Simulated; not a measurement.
# ZrTe₃O₈: crystal structure

ZrTe₃O₈ (space group Ia3̄, No. 206); a = 11.272 Å. Cell and atoms were relaxed with PBEsol.

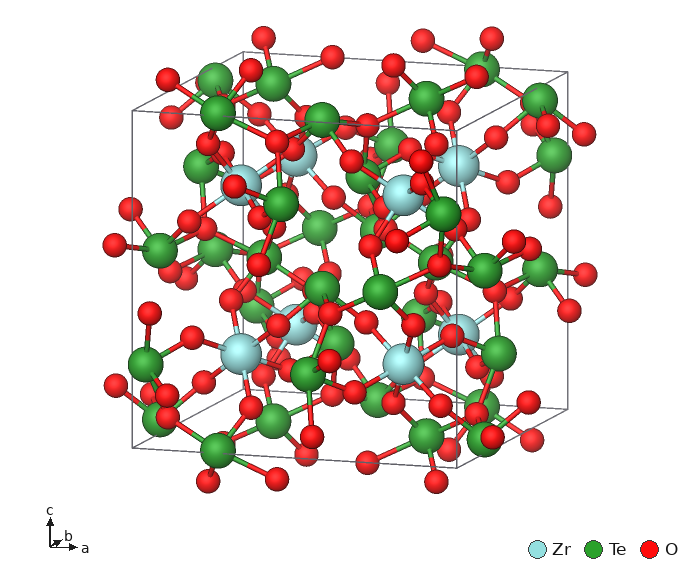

Thin lines mark the conventional cell. Atoms beyond the cell are drawn where they complete the neighbours of those inside.

Each Zr has six O neighbours, 2.08 Å away, at the corners of an octahedron. Each Te has four O neighbours, two at 1.89 Å and two at 2.16 Å. No two ZrO₆ octahedra have an atom in common. The bonds link all atoms into one three-dimensional net.

The conventional cell holds 8 formula units in 1432.2 Å³, which makes a density of 5.58 g/cm³. The run says nothing on whether this crystal structure is the stable one.

Cost of the run (cell relaxation, PBEsol, ZrTe3O8, 48 atoms, k-mesh 4×4×4, cutoff 420 eV): 3.6 min of wall time on 4 threads of Intel Xeon Platinum 8488C (Sapphire Rapids), shared host.
